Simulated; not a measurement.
**Single-point calculation of YbAlGa**

The run: single-point calculation of YbAlGa (P6₃/mmc, 6 atoms in the cell). Method and program: DFT, PBEsol, plane waves, PAW, Ueff = 5 eV on Yb f, no spin polarisation.

The structure derives from a Materials Project entry. Figures and captions count atoms from 1; the log counts them from 0 in places.

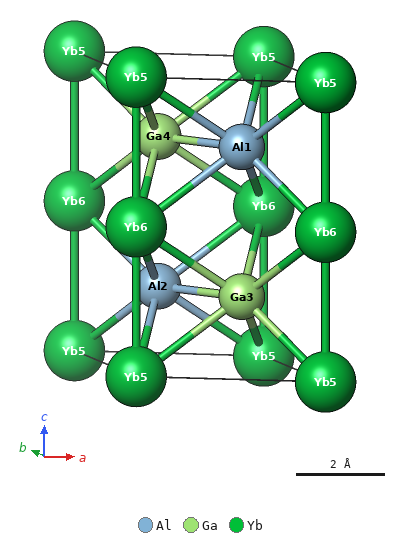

**Figure 1.** The input geometry (ball-and-stick view of the cell of the calculation, seen slightly off an axis; atoms are numbered from 1 in the order of the input). An atom can appear more than once, as a periodic image. Near neighbours in the periodic cell (some may lie outside the picture): Al has 3 Ga at 2.56 Å and 6 Yb at 3.10 Å; Ga has 3 Al at 2.56 Å and 6 Yb at 3.10 Å; Yb has 6 Al at 3.10 Å, 6 Ga at 3.10 Å and 2 Yb at 3.47 Å.

**Key numbers**

| quantity | value |
| --- | --- |
| outcome | converged |
| space group (tolerance 0.01 Å) | P6₃/mmc (194) |
| electrons treated | 80 |
| free energy | −35890.5192 eV |
| Fermi energy | 11.574 eV |
| gap on the k-point mesh | none (metallic) |
| pressure | 1.87 GPa |
| largest force (length of the vector) | under 0.001 eV/Å |
| hardware | 8 threads of Arm Neoverse V1, 24 GiB of memory available, shared host |
| wall time | 3.5 s (CPU time 25 s) |
| peak memory | 0.75 GiB |

Settings chosen away from the usual ones: hamiltonian.hubbard set to {"sites": [{"species": "Yb", "l": "f", "u_eff": 5.0}], "double_counting": "fll"}. DFT+U on an f shell has many self-consistent states, and spin–orbit coupling is left out here.

**The input**
```yaml
crystal:
  lattice:
    - [4.4379150607, 2.8e-09, 0.0]
    - [-2.2189575328, 3.843347181, 0.0]
    - [0.0, 0.0, 6.9479467468]
  atoms:
    - { symbol: Al, position: [0.6666666667, 0.3333333333, 0.75] }
    - { symbol: Al, position: [0.3333333333, 0.6666666667, 0.25] }
    - { symbol: Ga, position: [0.6666666667, 0.3333333333, 0.25] }
    - { symbol: Ga, position: [0.3333333333, 0.6666666667, 0.75] }
    - { symbol: Yb, position: [0.0, 0.0, 0.0] }
    - { symbol: Yb, position: [0.0, 0.0, 0.5] }
basis:
  ecutwfc: 420
kpoints:
  mp_grid: { grid: [9, 9, 4] }
hamiltonian:
  xc: pbesol
  hubbard: { sites: [{ species: Yb, l: f, u_eff: 5.0 }], double_counting: fll }
scf:
  occupations: { method: gaussian, width: 0.05 }
output:
  forces: true
  eigenvalues: true
  stress: true
```

Command:
```bash
dft run input.yaml --threads 8 --pin off --max-ram 14336MiB --backend cpu --events-out ev --progress --plain --runs-dir out
```

**Output**
```
Al: projections on atomic orbitals take those of the free atom [Ne] 3s2 3p1, of charge +0.00 (hamiltonian.pseudopotentials.projection_atoms); the dataset's partial waves leave at most 3.3e-8 of an orbital's norm unspanned inside its sphere
Ga: projections on atomic orbitals take those of the free atom [Ar] 3d10 4s2 4p1, of charge +0.00 (hamiltonian.pseudopotentials.projection_atoms); the dataset's partial waves leave at most 1.1e-6 of an orbital's norm unspanned inside its sphere
Yb: projections on atomic orbitals take those of the free atom [Kr 4d10] 4f14 5s2 5p6 5d0 6s2, of charge +0.00 (hamiltonian.pseudopotentials.projection_atoms); the dataset's partial waves leave at most 1.5e-4 of an orbital's norm unspanned inside its sphere
Engine: dft, aarch64-unknown-linux-gnu
Pseudopotentials: kind: paw
Pseudopotential: Al, paw, valence charge 3, recommended cutoff 420 eV (normal), Al.paw
Pseudopotential: Ga, paw, valence charge 13, recommended cutoff 420 eV (normal), Ga.paw
Pseudopotential: Yb, paw, valence charge 24, recommended cutoff 420 eV (normal), Yb.paw
Functional definition: PBEsol
  exchange = pbesol_x
  correlation = pbesol_c
Crystal: 6 atoms, lattice volume = 118.507 Å³
Basis set: ecut = 420 eV, 2333 PW (Γ), exchange–correlation on 60×60×96 points (8 copies of the dense FFT grid, shifted against one another)
Bands: 48, of which v1, the nominal top of the filled ones, is band 40 counted from 1 (39 counted from 0)
Symmetry: 24 space group operations
Space group: P63/mmc (ITA 194), of the structure as read, at distance tolerance 4.9e-5 Å
k-points: 36 of 324
Non-local potential: Al, projectors of the file, l = 0: 2, l = 1: 2, l = 2: 1
Non-local potential: Ga, projectors of the file, l = 0: 2, l = 1: 2, l = 2: 3, l = 3: 1
Non-local potential: Yb, projectors of the file, l = 0: 3, l = 1: 2, l = 2: 2, l = 3: 3
PAW form: soft (Blöchl's): semilocal exchange-correlation on the pseudo side does not see the compensation charge
PAW frozen core: Al, regenerated for the run's functional, and the local potential with it (the file was generated under x = pbe(κ = 0.804, μ = 0.2195149727645171), c = pbe(β = 0.06672455060314922))
PAW frozen core: Ga, regenerated for the run's functional, and the local potential with it (the file was generated under x = pbe(κ = 0.804, μ = 0.2195149727645171), c = pbe(β = 0.06672455060314922))
PAW frozen core: Yb, regenerated for the run's functional, and the local potential with it (the file was generated under x = pbe(κ = 0.804, μ = 0.2195149727645171), c = pbe(β = 0.06672455060314922))
PAW one-centre angular grid: Al, 110 points (default); XC on 64 Gauss nodes
PAW one-centre angular grid: Ga, 590 points (default); XC on 64 Gauss nodes
PAW one-centre angular grid: Yb, 590 points (default); XC on 64 Gauss nodes
Initial density: superposition of atomic densities (chi_scale 0.1, normalization cell, long waves of neutral atoms under a Hubbard term (reshape's long-wave potential 0.00 eV rms, cloud 2.43 Å wide))
Initial wavefunctions: pseudopotential atomic-orbital guess
Functional: x = pbesol(κ = 0.804, μ = 0.12345679012345678), c = pbesol(β = 0.046)
iter 1 solved again at ethr=2.18e-3 eV; its pass at ethr=3.10e-3 eV (dr2=1.74e0 eV) is discarded
SCF iter   1: F=—  HF=-35890.968543 eV  |F-HF|=—  |Δ(HF+E_count)|=         —  Δρ=3.84e-2  dr2=1.73e0  ethr=2.18e-3  ⟨swp⟩=1.2  Hψ=8727  notcnv=0
preconditioner: auto → Kerker (q_TF=auto, 2.555 Å⁻¹)  [metal: Δε(μ)=0.028 eV  Ē_g=11.312 eV  σ=0.050 eV  W_gap=0.29  n_scr=34 (ndim 8)  ℏωp=29.7 eV  f_vac=0.000  D(μ)=3.75/eV (n_scr^D=22)]
SCF iter   2: F=—  HF=-35890.884689 eV  |F-HF|=—  |Δ(HF+E_count)|=   8.39e-2  Δρ=2.98e-2  dr2=7.64e-1  ethr=2.16e-3  ⟨swp⟩=4.0  Hψ=4208  notcnv=0
SCF iter   3: F=—  HF=-35890.695943 eV  |F-HF|=—  |Δ(HF+E_count)|=   1.89e-1  Δρ=2.42e-2  dr2=6.67e-1  ethr=9.55e-4  ⟨swp⟩=3.0  Hψ=3939  notcnv=0  defer=84
SCF iter   4: F=—  HF=-35890.576639 eV  |F-HF|=—  |Δ(HF+E_count)|=   1.19e-1  Δρ=1.32e-2  dr2=2.18e-1  ethr=8.34e-4  ⟨swp⟩=3.7  Hψ=3352  notcnv=0  defer=85
SCF iter   5: F=—  HF=-35890.521021 eV  |F-HF|=—  |Δ(HF+E_count)|=   5.56e-2  Δρ=2.87e-3  dr2=1.24e-2  ethr=2.72e-4  ⟨swp⟩=3.2  Hψ=3149  notcnv=0  defer=85
SCF iter   6: F=—  HF=-35890.519614 eV  |F-HF|=—  |Δ(HF+E_count)|=   1.41e-3  Δρ=1.06e-3  dr2=1.12e-3  ethr=1.55e-5  ⟨swp⟩=2.4  Hψ=3669  notcnv=0  defer=85
SCF iter   7: F=—  HF=-35890.519261 eV  |F-HF|=—  |Δ(HF+E_count)|=   3.53e-4  Δρ=3.00e-4  dr2=1.23e-4  ethr=1.40e-6  ⟨swp⟩=2.3  Hψ=2884  notcnv=0  defer=85
SCF iter   8: F=—  HF=-35890.519228 eV  |F-HF|=—  |Δ(HF+E_count)|=   3.33e-5  Δρ=8.95e-5  dr2=7.67e-6  ethr=1.54e-7  ⟨swp⟩=2.0  Hψ=3052  notcnv=0  defer=85
SCF iter   9: F=—  HF=-35890.519227 eV  |F-HF|=—  |Δ(HF+E_count)|=   3.04e-7  Δρ=1.46e-5  dr2=2.80e-7  ethr=9.58e-9  ⟨swp⟩=2.0  Hψ=2929  notcnv=0  defer=85
SCF iter  10: F=-35890.519227 eV  HF=-35890.519227 eV  |F-HF|=3.81e-8  |Δ(HF+E_count)|=   4.70e-8  Δρ=4.26e-6  dr2=3.86e-8  ethr=1.25e-10  ⟨swp⟩=12.4  Hψ=10043  notcnv=0
SCF 1 converged in 10 iterations: F = -35890.519227 eV  dr2 = 3.86e-8
  greatest PAW one-centre occupation: 0.996 electrons in one spin orbital (limit 2), on the Yb atom at site 5 (counted from 0), in its partial waves of l = 0
```

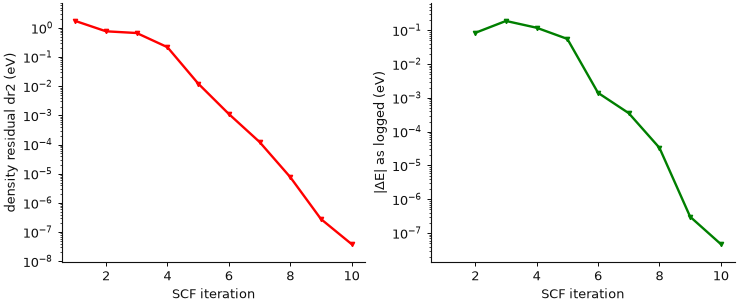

**Figure 2.** Convergence of the self-consistent field: density residual dr2 and size of the energy change against the SCF iteration. The residual falls at every step.

```
SCF converged after 10 iterations
Free energy (F): -35890.519227 eV
Harris-Foulkes:  -35890.519227 eV  (|F-HF|=3.81e-8)
Internal energy: -35890.514345 eV  (E = F + TS)
E sigma→0 (E₀):  -35890.516786 eV
Entropy (-TS):   -0.004882 eV (-0.814 meV/atom)
Fermi energy:    11.573551 eV
--- Per-component energies (eV) ---
  E_band       = 57.898309
  E_kinetic    = 997.043396
  E_local      = -16379.611032  (includes V_loc(G=0)·N_el)
  E_nonlocal   = 1984.812825
  E_hartree    = 7356.153565
  E_xc         = -544.605509
  E_vxc        = -586.118703  (∫ρ·V_xc dr)
  E_hubbard    = 0.593715  (on-site DFT+U / exact-exchange correction)
  E_vhub       = -68.213454  (the Hubbard potential's part of the band-sum identity)
  E_paw        = -19282.811183  (= ΣΔE_a)
  E_vpaw       = -602.317471  (= ΣTr[D̂ρ^β])
  E_aug_tail   = -0.000236  (compensation charges beyond the density's cutoff)
  E_ewald      = -10026.112507
  E_core_change = 4.022622  (= ΣΔE_core)
  E_smearing   = -0.004882  (= −TS)
  E_closure    = 0.000000  (closes the sum)
  Σ components = -35890.519227   (vs F -35890.519227, Δ=0.00e0)
--- Forces (eV/Å), atoms counted from 1 ---
  atom   1  Al     0.00000000     0.00000000     0.00000000
  atom   2  Al    -0.00000000    -0.00000000     0.00000000
  atom   3  Ga     0.00000000     0.00000000     0.00000000
  atom   4  Ga    -0.00000000    -0.00000000     0.00000000
  atom   5  Yb    -0.00000000     0.00000000     0.00000000
  atom   6  Yb    -0.00000000    -0.00000000     0.00000000
  max |Σ_I F_I| component: 3.24e-17 eV/Å
--- Stress (GPa, compression-positive) ---
        1.829821       0.000000       0.000000
       -0.000000       1.829821       0.000000
        0.000000       0.000000       1.963443
  P = ⅓ Tr σ = 1.8744 GPa (18.744 kbar)
--- Band table (eV; the first three rows and the last of 36) ---
  k-point 0: bands = ["-38.6983", "-38.6833", "-11.4769", "-11.2066", "-11.2066", "-11.1575", "-11.1575", "-11.0717", "-3.0453", "-3.0453", "-3.0337", "-3.0337", "-3.0172", "-3.0152", "-3.0109", "-3.0109", "-2.9905", "-2.9905", "2.0163", "4.2831", "6.9953", "9.8607", "9.8991", "9.8991", "9.9272", "9.9272", "10.0444", "10.0444", "10.0716", "10.0896", "10.1081", "10.1457", "10.1457", "10.1731", "10.1774", "10.2012", "10.2012", "11.9926", "11.9926", "12.0648", "12.1823", "12.4365", "12.4365", "13.7949", "13.7949", "14.0803", "14.3417", "14.4739"]
  k-point 1: bands = ["-38.6961", "-38.6856", "-11.4198", "-11.1994", "-11.1994", "-11.1647", "-11.1647", "-11.1334", "-3.0436", "-3.0436", "-3.0354", "-3.0354", "-3.0167", "-3.0154", "-3.0080", "-3.0080", "-2.9936", "-2.9936", "2.2325", "3.7078", "7.8634", "9.8990", "9.9012", "9.9012", "9.9171", "9.9171", "10.0419", "10.0605", "10.0605", "10.0636", "10.1118", "10.1664", "10.1664", "10.1737", "10.1768", "10.3375", "10.3375", "11.5297", "11.7189", "11.7189", "12.2020", "12.2415", "12.2415", "13.2968", "13.8120", "13.8120", "14.2319", "14.8945"]
  k-point 2: bands = ["-38.6909", "-38.6909", "-11.2789", "-11.2789", "-11.1821", "-11.1821", "-11.1821", "-11.1821", "-3.0395", "-3.0395", "-3.0395", "-3.0395", "-3.0159", "-3.0159", "-3.0008", "-3.0008", "-3.0008", "-3.0008", "2.8426", "2.8426", "9.4828", "9.4828", "9.9072", "9.9072", "9.9072", "9.9072", "9.9817", "9.9817", "10.1059", "10.1059", "10.1059", "10.1059", "10.1752", "10.1752", "10.2630", "10.2630", "10.8776", "10.8776", "10.8776", "10.8776", "12.6324", "12.6324", "12.9152", "12.9152", "12.9152", "12.9152", "15.2116", "15.2116"]
  k-point 35: bands = ["-38.6900", "-38.6900", "-11.2654", "-11.2654", "-11.2265", "-11.2265", "-11.2242", "-11.2242", "-3.0405", "-3.0405", "-3.0284", "-3.0284", "-3.0084", "-3.0084", "-3.0029", "-3.0029", "-2.9948", "-2.9948", "4.9852", "4.9852", "6.0546", "6.0546", "8.1432", "8.1432", "10.0555", "10.0555", "10.0791", "10.0791", "10.1113", "10.1113", "10.1229", "10.1229", "10.1289", "10.1289", "10.1467", "10.1467", "10.1804", "10.1804", "11.4923", "11.4923", "11.7712", "11.7712", "14.7134", "14.7134", "15.5916", "15.5916", "15.8587", "15.8587"]
Occupation matrices written to [file]
```

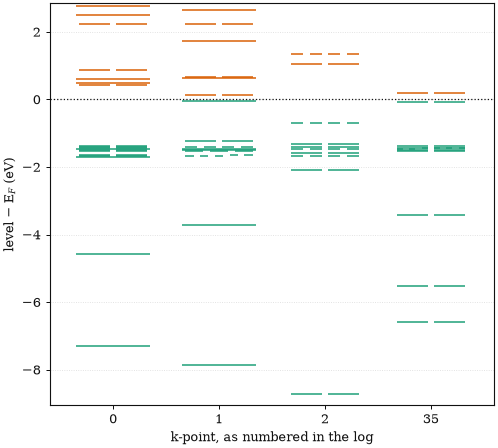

**Figure 3.** Kohn–Sham levels near the Fermi level (dotted) at the few k-points that the log prints; levels within 0.02 eV of each other stand side by side. The system is metallic on the full mesh.
